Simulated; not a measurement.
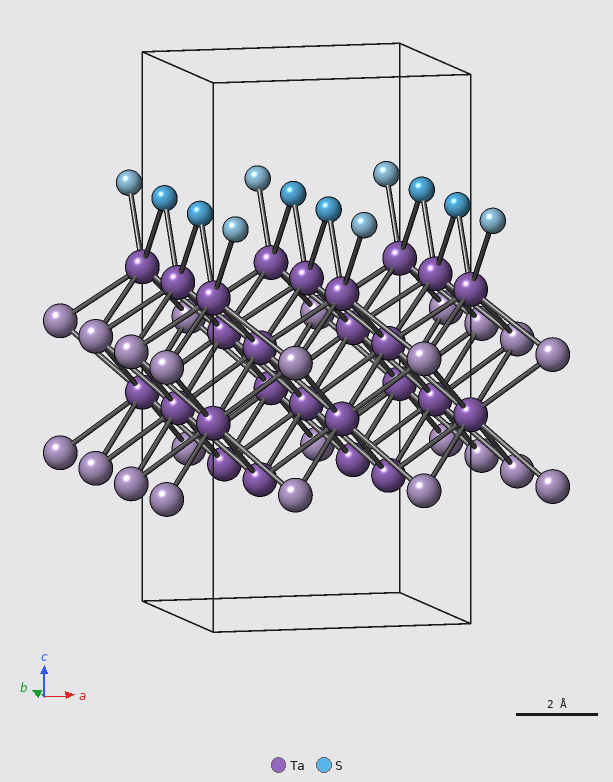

*The starting structure (ball-and-stick view of the 2 × 2 repeat of the cell, with the vacuum cut short, seen slightly off an axis; neighbours outside the cell are drawn fainter). An atom can appear more than once, as a periodic image.*

## Run report: Ta4S, geometry relaxation (part 1 of 2)

System: Ta4S (slab, 5 atoms in the cell).
Method: DFT PBE, scalar-relativistic, plane waves, PAW, PAW set soft_1, no spin polarisation.

The structure derives from an entry of the Crystallography Open Database. The input holds or restrains some coordinates. Forces given for the steps count only the free coordinates.

## The program's output
```
Engine: dft, aarch64-unknown-linux-gnu
Pseudopotentials: kind: paw
Pseudopotential: Ta, paw, valence charge 13, recommended cutoff 420 eV (normal), [file]
Pseudopotential: S, paw, valence charge 6, recommended cutoff 420 eV (normal), [file]
Functional definition: PBE
  parameter kappa = 0.804
  parameter beta = 0.06672455060314922
  exchange = pbe_x(kappa = kappa, mu = beta*pi^2/3)
  correlation = pbe_c(beta = beta)
Crystal: 5 atoms, lattice volume = 223.612 Å³
Basis set: ecut = 420 eV, 4411 PW (Γ), exchange–correlation on 48×48×288 points (8 copies of the dense FFT grid, shifted against one another)
Bands: 35, of which v1, the nominal top of the filled ones, is band 29 counted from 1 (28 counted from 0)
Symmetry: 2 space group operations
Space group: Pm (ITA 6), of the structure as read, at distance tolerance 6.1e-5 Å
k-points: 25 of 64 (time reversal used)
Non-local potential: Ta, projectors of the file, l = 0: 3, l = 1: 2, l = 2: 2, l = 3: 1
Non-local potential: S, projectors of the file, l = 0: 2, l = 1: 2, l = 2: 1
PAW form: soft (Blöchl's): semilocal exchange-correlation on the pseudo side does not see the compensation charge
PAW one-centre angular grid: Ta, 590 points (default); XC on 64 Gauss nodes
PAW one-centre angular grid: S, 110 points (default); XC on 64 Gauss nodes
Initial density: superposition of atomic densities (neutral atoms: chi_scale 0, normalization atom)
Initial wavefunctions: pseudopotential atomic-orbital guess
Functional: x = pbe(κ = 0.804, μ = 0.2195149727645171), c = pbe(β = 0.06672455060314922)
SCF iter   1: F=—  HF=-40636.460474 eV  |F-HF|=—  |Δ(HF+E_count)|=         —  Δρ=4.41e-2  dr2=4.36e1  ethr=3.10e-3  p=0.000 e·Å  D=1.57e-6 V/Å  ΔV_dip=-0.00 eV  dr2_dipole=7.78e0  V_vac-E_F(+/−)=7.19/7.19 eV  ⟨swp⟩=9.5  Hψ=4598  notcnv=0
efield: sawtooth ramp at fractional position 0.8435 (placed from the atoms, in the widest stretch of the axis that holds none; the zero of the levels goes with the place), width 0.0400; the density the first Hamiltonian is built on has a dipole p = 0.000 e·Å; the dipole correction subtracts the counter field D = 1.57e-6 V/Å, which shifts the + side's vacuum level by -0.00 eV against the − side's; the planar-averaged density in the ramp window peaks in size at 2.4e-6 e/Å³
preconditioner: auto → LDOS  [metal: Δε(μ)=0.082 eV  Ē_g=4.962 eV  σ=0.100 eV  W_gap=0.40  n_scr=42 (ndim 8)  ℏωp=12.7 eV  f_vac=0.490  D(μ)=3.19/eV (n_scr^D=10)  β→1.0]
SCF iter   2: F=—  HF=-40669.094991 eV  |F-HF|=—  |Δ(HF+E_count)|=    3.26e1  Δρ=1.39e-1  dr2=1.51e3  ethr=3.10e-3  p=-0.774 e·Å  D=-6.26e-1 V/Å  ΔV_dip=12.71 eV  dr2_dipole=1.11e3  V_vac-E_F(+/−)=7.44/-5.27 eV  ⟨swp⟩=16.3  Hψ=8245  notcnv=0  defer=38  recentre
SCF iter   3: F=—  HF=-40634.660422 eV  |F-HF|=—  |Δ(HF+E_count)|=    3.44e1  Δρ=3.21e-2  dr2=2.63e1  ethr=3.10e-3  p=-0.036 e·Å  D=-2.88e-2 V/Å  ΔV_dip=0.58 eV  dr2_dipole=5.89e0  V_vac-E_F(+/−)=7.13/6.57 eV  ⟨swp⟩=11.5  Hψ=5249  notcnv=0  defer=32
SCF iter   4: F=—  HF=-40633.047944 eV  |F-HF|=—  |Δ(HF+E_count)|=    1.61e0  Δρ=8.61e-3  dr2=1.66e0  ethr=3.10e-3  p=0.114 e·Å  D=9.25e-2 V/Å  ΔV_dip=-1.88 eV  dr2_dipole=3.81e-1  V_vac-E_F(+/−)=6.68/8.50 eV  ⟨swp⟩=6.1  Hψ=2127  notcnv=0  defer=25
SCF iter   5: F=—  HF=-40632.844404 eV  |F-HF|=—  |Δ(HF+E_count)|=   2.04e-1  Δρ=6.72e-3  dr2=1.05e0  ethr=2.87e-3  p=0.014 e·Å  D=1.10e-2 V/Å  ΔV_dip=-0.22 eV  dr2_dipole=1.93e-1  V_vac-E_F(+/−)=6.39/6.58 eV  ⟨swp⟩=5.4  Hψ=1552  notcnv=0  defer=22
SCF iter   6: F=—  HF=-40632.830891 eV  |F-HF|=—  |Δ(HF+E_count)|=   1.35e-2  Δρ=5.83e-3  dr2=5.13e-1  ethr=1.81e-3  p=-0.243 e·Å  D=-1.96e-1 V/Å  ΔV_dip=3.99 eV  dr2_dipole=7.59e-2  V_vac-E_F(+/−)=6.16/2.22 eV  ⟨swp⟩=3.6  Hψ=1379  notcnv=0  defer=18
SCF iter   7: F=—  HF=-40632.815956 eV  |F-HF|=—  |Δ(HF+E_count)|=   1.49e-2  Δρ=4.29e-3  dr2=3.35e-1  ethr=8.84e-4  p=-0.236 e·Å  D=-1.91e-1 V/Å  ΔV_dip=3.88 eV  dr2_dipole=4.42e-2  V_vac-E_F(+/−)=6.07/2.23 eV  ⟨swp⟩=2.0  Hψ=1018  notcnv=0  defer=16
SCF iter   8: F=—  HF=-40632.784694 eV  |F-HF|=—  |Δ(HF+E_count)|=   3.13e-2  Δρ=1.88e-3  dr2=7.50e-2  ethr=5.78e-4  p=-0.190 e·Å  D=-1.53e-1 V/Å  ΔV_dip=3.11 eV  dr2_dipole=6.82e-3  V_vac-E_F(+/−)=6.07/2.98 eV  ⟨swp⟩=2.0  Hψ=1005  notcnv=0  defer=16
SCF iter   9: F=—  HF=-40632.774988 eV  |F-HF|=—  |Δ(HF+E_count)|=   9.71e-3  Δρ=2.02e-4  dr2=8.73e-4  ethr=1.29e-4  p=-0.142 e·Å  D=-1.15e-1 V/Å  ΔV_dip=2.33 eV  dr2_dipole=1.14e-4  V_vac-E_F(+/−)=6.07/3.74 eV  ⟨swp⟩=2.2  Hψ=1146  notcnv=0  defer=16
SCF iter  10: F=—  HF=-40632.775216 eV  |F-HF|=—  |Δ(HF+E_count)|=   2.28e-4  Δρ=1.24e-4  dr2=5.46e-4  ethr=1.51e-6  p=-0.130 e·Å  D=-1.06e-1 V/Å  ΔV_dip=2.14 eV  dr2_dipole=3.30e-4  V_vac-E_F(+/−)=6.08/3.94 eV  ⟨swp⟩=2.9  Hψ=1302  notcnv=0  defer=16
SCF iter  11: F=—  HF=-40632.775269 eV  |F-HF|=—  |Δ(HF+E_count)|=   5.34e-5  Δρ=1.24e-4  dr2=4.78e-4  ethr=9.41e-7  p=-0.128 e·Å  D=-1.04e-1 V/Å  ΔV_dip=2.11 eV  dr2_dipole=2.06e-4  V_vac-E_F(+/−)=6.08/3.97 eV  ⟨swp⟩=1.8  Hψ=891  notcnv=0  defer=16
SCF iter  12: F=-40632.775253 eV  HF=-40632.775255 eV  |F-HF|=2.12e-6  |Δ(HF+E_count)|=   1.48e-5  Δρ=2.31e-5  dr2=3.03e-6  ethr=2.69e-8  p=-0.128 e·Å  D=-1.03e-1 V/Å  ΔV_dip=2.10 eV  dr2_dipole=1.71e-7  V_vac-E_F(+/−)=6.08/3.99 eV  ⟨swp⟩=27.6  Hψ=10944  notcnv=0
WARN: efield: at this solve's end the planar-averaged density reaches 1.06e-5 e/Å³ inside the ramp window [0.7943, 0.9328] (bound 1e-5 e/Å³), and -1.59e-6 e/Å³ on another of its planes; the window's nearer edge stands 5.36 Å from this solve's nearest atom along the axis. Its work functions, free energy, forces, stress, dipole, levels and responses can be off, and this figure does not tell by how much. A short vacuum, a low `basis.ecutwfc` or `basis.ecutrho_ratio` and negative occupations (`scf.occupations.method`) can put density there. See the manual's quickstart, § The vacuum guard
SCF 1 converged in 12 iterations: F = -40632.775253 eV  dr2 = 3.03e-6
  greatest PAW one-centre occupation: 0.999 electrons in one spin orbital (limit 2), on the Ta atom at site 1 (counted from 0), in its partial waves of l = 0
relax step   1: F+E_penalty+E_count = -40632.77525252 eV  Δ(F+E_penalty+E_count) = +0.000e0 eV  max|allowed force component| = 8.779e-1 eV/Å  Δτ_max = 0.0000 Å  (12 SCF iters, dr2 threshold 1.56e-5 eV, accepted)
Initial density: handed on by an earlier stage of this run
Initial wavefunctions: those handed on with the density
iter 1 solved again at ethr=7.39e-5 eV; its pass at ethr=3.10e-3 eV (dr2=4.29e-2 eV) is discarded
SCF iter   1: F=—  HF=-40632.817198 eV  |F-HF|=—  |Δ(HF+E_count)|=         —  Δρ=3.19e-3  dr2=4.49e-2  ethr=7.39e-5  p=-0.128 e·Å  D=-1.03e-1 V/Å  ΔV_dip=2.10 eV  dr2_dipole=2.50e-3  V_vac-E_F(+/−)=6.09/4.00 eV  ⟨swp⟩=2.0  Hψ=3102  notcnv=0  defer=15
efield: sawtooth ramp at fractional position 0.8435 (handed on by an earlier solve), width 0.0400; the density the first Hamiltonian is built on has a dipole p = -0.128 e·Å; the dipole correction subtracts the counter field D = -1.03e-1 V/Å, which shifts the + side's vacuum level by +2.10 eV against the − side's; the planar-averaged density in the ramp window peaks in size at 1.2e-5 e/Å³
preconditioner: auto → LDOS  [metal: Δε(μ)=0.051 eV  Ē_g=4.336 eV  σ=0.100 eV  W_gap=0.27  n_scr=42 (ndim 8)  ℏωp=12.7 eV  f_vac=0.499  D(μ)=4.31/eV (n_scr^D=12)  β→1.0]
SCF iter   2: F=—  HF=-40632.813397 eV  |F-HF|=—  |Δ(HF+E_count)|=   3.80e-3  Δρ=2.04e-3  dr2=2.40e-2  ethr=7.39e-5  p=-0.115 e·Å  D=-9.32e-2 V/Å  ΔV_dip=1.89 eV  dr2_dipole=1.83e-3  V_vac-E_F(+/−)=5.87/3.98 eV  ⟨swp⟩=3.0  Hψ=1652  notcnv=0  defer=15
SCF iter   3: F=—  HF=-40632.808963 eV  |F-HF|=—  |Δ(HF+E_count)|=   4.43e-3  Δρ=3.58e-4  dr2=7.18e-4  ethr=4.14e-5  p=-0.122 e·Å  D=-9.84e-2 V/Å  ΔV_dip=2.00 eV  dr2_dipole=1.18e-5  V_vac-E_F(+/−)=5.98/3.98 eV  ⟨swp⟩=2.3  Hψ=1210  notcnv=0  defer=15
SCF iter   4: F=—  HF=-40632.808827 eV  |F-HF|=—  |Δ(HF+E_count)|=   1.36e-4  Δρ=7.46e-5  dr2=2.52e-5  ethr=1.24e-6  p=-0.121 e·Å  D=-9.79e-2 V/Å  ΔV_dip=1.99 eV  dr2_dipole=9.13e-6  V_vac-E_F(+/−)=5.97/3.98 eV  ⟨swp⟩=3.0  Hψ=1481  notcnv=0  defer=15
SCF iter   5: F=-40632.808831 eV  HF=-40632.808832 eV  |F-HF|=1.63e-6  |Δ(HF+E_count)|=   5.53e-6  Δρ=2.54e-5  dr2=3.09e-6  ethr=4.34e-8  p=-0.121 e·Å  D=-9.80e-2 V/Å  ΔV_dip=1.99 eV  dr2_dipole=2.03e-7  V_vac-E_F(+/−)=5.97/3.98 eV  ⟨swp⟩=21.2  Hψ=9284  notcnv=0
WARN: efield: at this solve's end the planar-averaged density reaches 1.05e-5 e/Å³ inside the ramp window [0.7943, 0.9328] (bound 1e-5 e/Å³), and -1.61e-6 e/Å³ on another of its planes; the window's nearer edge stands 5.36 Å from this solve's nearest atom along the axis. Its work functions, free energy, forces, stress, dipole, levels and responses can be off, and this figure does not tell by how much. A short vacuum, a low `basis.ecutwfc` or `basis.ecutrho_ratio` and negative occupations (`scf.occupations.method`) can put density there. See the manual's quickstart, § The vacuum guard
SCF 2 converged in 5 iterations: F = -40632.808831 eV  dr2 = 3.09e-6
relax step   2: F+E_penalty+E_count = -40632.80883075 eV  Δ(F+E_penalty+E_count) = -3.358e-2 eV  max|allowed force component| = 2.028e-1 eV/Å  Δτ_max = 0.0910 Å  (5 SCF iters, dr2 threshold 4.82e-5 eV, accepted)
SCF iter   1: F=—  HF=-40632.810506 eV  |F-HF|=—  |Δ(HF+E_count)|=         —  Δρ=5.80e-4  dr2=1.79e-3  ethr=2.22e-5  p=-0.121 e·Å  D=-9.80e-2 V/Å  ΔV_dip=1.99 eV  dr2_dipole=2.75e-4  V_vac-E_F(+/−)=5.97/3.98 eV  ⟨swp⟩=2.5  Hψ=1720  notcnv=0  defer=5
efield: sawtooth ramp at fractional position 0.8435 (handed on by an earlier solve), width 0.0400; the density the first Hamiltonian is built on has a dipole p = -0.121 e·Å; the dipole correction subtracts the counter field D = -9.80e-2 V/Å, which shifts the + side's vacuum level by +1.99 eV against the − side's; the planar-averaged density in the ramp window peaks in size at 1.1e-5 e/Å³
preconditioner: auto → LDOS  [metal: Δε(μ)=0.015 eV  Ē_g=4.326 eV  σ=0.100 eV  W_gap=0.08  n_scr=42 (ndim 8)  ℏωp=12.7 eV  f_vac=0.498  D(μ)=4.45/eV (n_scr^D=16)  β→1.0]
SCF iter   2: F=—  HF=-40632.810469 eV  |F-HF|=—  |Δ(HF+E_count)|=   3.69e-5  Δρ=3.71e-4  dr2=8.07e-4  ethr=3.09e-6  p=-0.123 e·Å  D=-9.99e-2 V/Å  ΔV_dip=2.03 eV  dr2_dipole=4.64e-5  V_vac-E_F(+/−)=6.01/3.98 eV  ⟨swp⟩=3.1  Hψ=1620  notcnv=0  defer=5
SCF iter   3: F=—  HF=-40632.810332 eV  |F-HF|=—  |Δ(HF+E_count)|=   1.37e-4  Δρ=6.90e-5  dr2=2.90e-5  ethr=1.39e-6  p=-0.122 e·Å  D=-9.90e-2 V/Å  ΔV_dip=2.01 eV  dr2_dipole=2.95e-6  V_vac-E_F(+/−)=5.99/3.98 eV  ⟨swp⟩=2.3  Hψ=1224  notcnv=0  defer=5
SCF iter   4: F=-40632.810327 eV  HF=-40632.810327 eV  |F-HF|=1.22e-7  |Δ(HF+E_count)|=   5.67e-6  Δρ=1.28e-5  dr2=4.80e-7  ethr=4.43e-9  p=-0.122 e·Å  D=-9.91e-2 V/Å  ΔV_dip=2.01 eV  dr2_dipole=1.72e-8  V_vac-E_F(+/−)=5.99/3.98 eV  ⟨swp⟩=17.4  Hψ=9078  notcnv=0
WARN: efield: at this solve's end the planar-averaged density reaches 1.05e-5 e/Å³ inside the ramp window [0.7943, 0.9328] (bound 1e-5 e/Å³), and -1.61e-6 e/Å³ on another of its planes; the window's nearer edge stands 5.36 Å from this solve's nearest atom along the axis. Its work functions, free energy, forces, stress, dipole, levels and responses can be off, and this figure does not tell by how much. A short vacuum, a low `basis.ecutwfc` or `basis.ecutrho_ratio` and negative occupations (`scf.occupations.method`) can put density there. See the manual's quickstart, § The vacuum guard
SCF 3 converged in 4 iterations: F = -40632.810327 eV  dr2 = 4.80e-7
relax step   3: F+E_penalty+E_count = -40632.81032669 eV  Δ(F+E_penalty+E_count) = -1.496e-3 eV  max|allowed force component| = 6.849e-3 eV/Å  Δτ_max = 0.0154 Å  (4 SCF iters, dr2 threshold 2.57e-6 eV, accepted)
iter 1 solved again at ethr=8.29e-10 eV; its pass at ethr=3.10e-3 eV (dr2=4.81e-7 eV) is discarded
SCF iter   1: F=—  HF=-40632.810318 eV  |F-HF|=—  |Δ(HF+E_count)|=         —  Δρ=1.28e-5  dr2=4.79e-7  ethr=8.29e-10  p=-0.122 e·Å  D=-9.91e-2 V/Å  ΔV_dip=2.01 eV  dr2_dipole=1.63e-8  V_vac-E_F(+/−)=5.99/3.98 eV  ⟨swp⟩=1.0  Hψ=2350  notcnv=0
efield: sawtooth ramp at fractional position 0.8435 (handed on by an earlier solve), width 0.0400; the density the first Hamiltonian is built on has a dipole p = -0.122 e·Å; the dipole correction subtracts the counter field D = -9.91e-2 V/Å, which shifts the + side's vacuum level by +2.01 eV against the − side's; the planar-averaged density in the ramp window peaks in size at 1.0e-5 e/Å³
preconditioner: auto → LDOS  [metal: Δε(μ)=0.013 eV  Ē_g=4.325 eV  σ=0.100 eV  W_gap=0.08  n_scr=42 (ndim 8)  ℏωp=12.7 eV  f_vac=0.498  D(μ)=4.43/eV (n_scr^D=16)  β→1.0]
SCF iter   2: F=-40632.810327 eV  HF=-40632.810327 eV  |F-HF|=2.22e-8  |Δ(HF+E_count)|=   9.13e-6  Δρ=4.35e-6  dr2=8.12e-8  ethr=1.72e-10  p=-0.123 e·Å  D=-9.91e-2 V/Å  ΔV_dip=2.01 eV  dr2_dipole=2.93e-9  V_vac-E_F(+/−)=5.99/3.98 eV  ⟨swp⟩=9.8  Hψ=7089  notcnv=0
WARN: efield: at this solve's end the planar-averaged density reaches 1.05e-5 e/Å³ inside the ramp window [0.7943, 0.9328] (bound 1e-5 e/Å³), and -1.61e-6 e/Å³ on another of its planes; the window's nearer edge stands 5.36 Å from this solve's nearest atom along the axis. Its work functions, free energy, forces, stress, dipole, levels and responses can be off, and this figure does not tell by how much. A short vacuum, a low `basis.ecutwfc` or `basis.ecutrho_ratio` and negative occupations (`scf.occupations.method`) can put density there. See the manual's quickstart, § The vacuum guard
SCF 4 converged in 2 iterations: F = -40632.810327 eV  dr2 = 8.12e-8
relax step   4: F+E_penalty+E_count = -40632.81032693 eV  Δ(F+E_penalty+E_count) = -2.446e-7 eV  max|allowed force component| = 7.187e-3 eV/Å  Δτ_max = 0.0000 Å  (2 SCF iters, accepted)
```

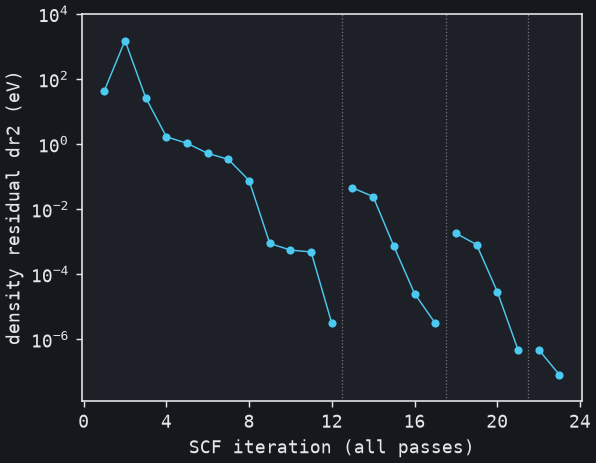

*Convergence of the self-consistent field: density residual dr2 against the SCF iteration. The dotted lines part the SCF passes of the relaxation: geometry steps, rejected trials and re-solves on a re-selected basis.*

The passes take 12, 5, 4 and 2 iterations.

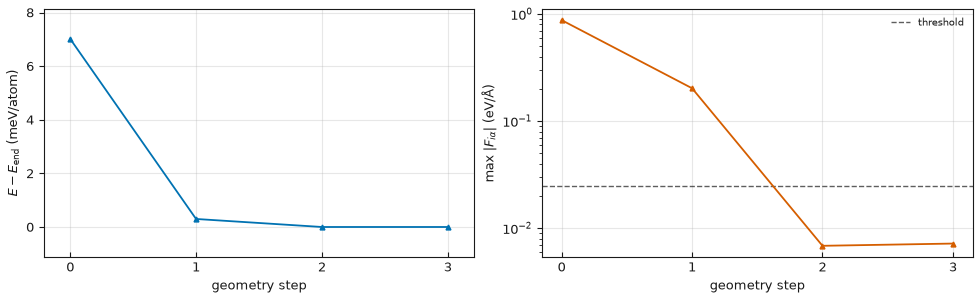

*Progress of the restrained relaxation, step by step (the first geometry is step 0 here and step 1 in the log).*

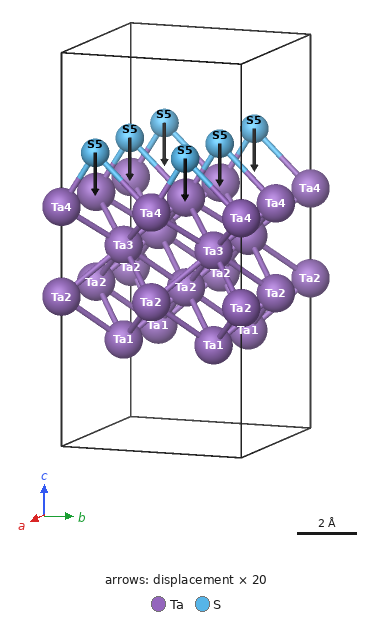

*The starting structure with the displacements as black arrows, magnified 20 times (ball-and-stick view of the 2 × 2 repeat of the cell, with the vacuum cut short, seen slightly off an axis).*

Over 3 geometry steps the energy falls by 7.0 meV per atom. The largest force component goes from 0.88 to 0.0072 eV/Å. The largest move is that of S5, 0.076 Å. Ta stays in place. The cell stays as it was. Distances before and after: Ta4–S5 2.322 → 2.258 Å. Among the angles that change: S5–Ta4–S5 79.0° → 81.2°, Ta4–S5–Ta4 79.0° → 81.2°. (Atoms are counted from 1 in the order of the input.)

Run time: the PBE relaxation behind this (5 atoms in its input) took 72 s (wall time) on one thread of Arm Neoverse V2, with a peak memory of 0.46 GiB. The command was `dft run input.yaml --threads 1 --pin off --max-ram 3072MiB --backend cpu --events-out ev --progress --plain --runs-dir out`. The host was shared, so the time is rough. The program was a development build.
